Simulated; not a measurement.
# Zr on the Mg site in MgF₂: how the atoms around it move

Zr on the Mg site in MgF₂, a crystal with space group P4₂/mnm: neutral, in a supercell of 72 atoms whose total spin moment was set to 2 μB. The atoms were relaxed with PBEsol.

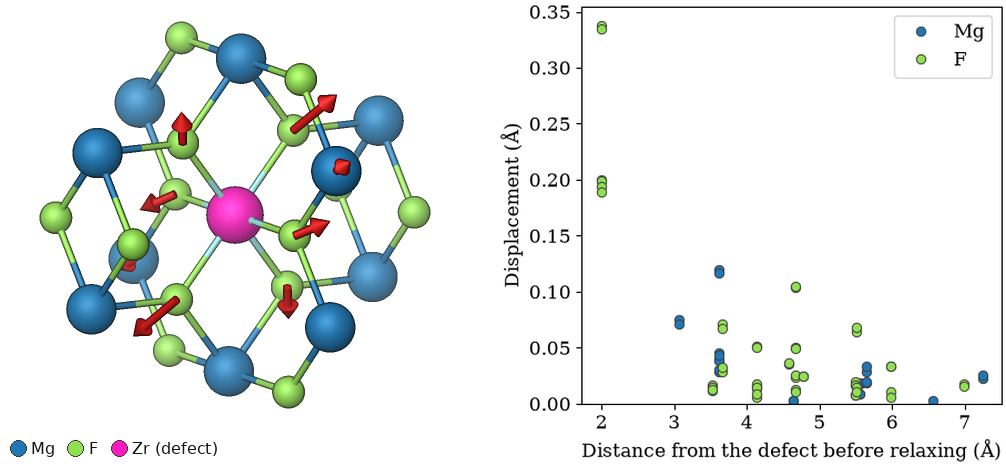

Left: the surroundings of the defect before relaxing, with arrows 4 times as long as the displacements. Right: how far each other atom moves.

The nearest neighbours of the Zr atom are six F. Their distance from it grows from 2.00 to 2.18 Å on average. They don't all do so alike: afterwards they lie between 2.13 and 2.23 Å away. The largest displacement of another atom is 0.34 Å; beyond 4.6 Å, half the shortest distance between a defect and its periodic image, no atom moves by more than 0.11 Å.

Run time: 6 min on 4 threads of Arm Neoverse V1, shared host (relaxation of atoms, PBEsol, spin-polarised, Mg23ZrF48, 72 atoms, k-mesh 1×1×1, cutoff 420 eV).
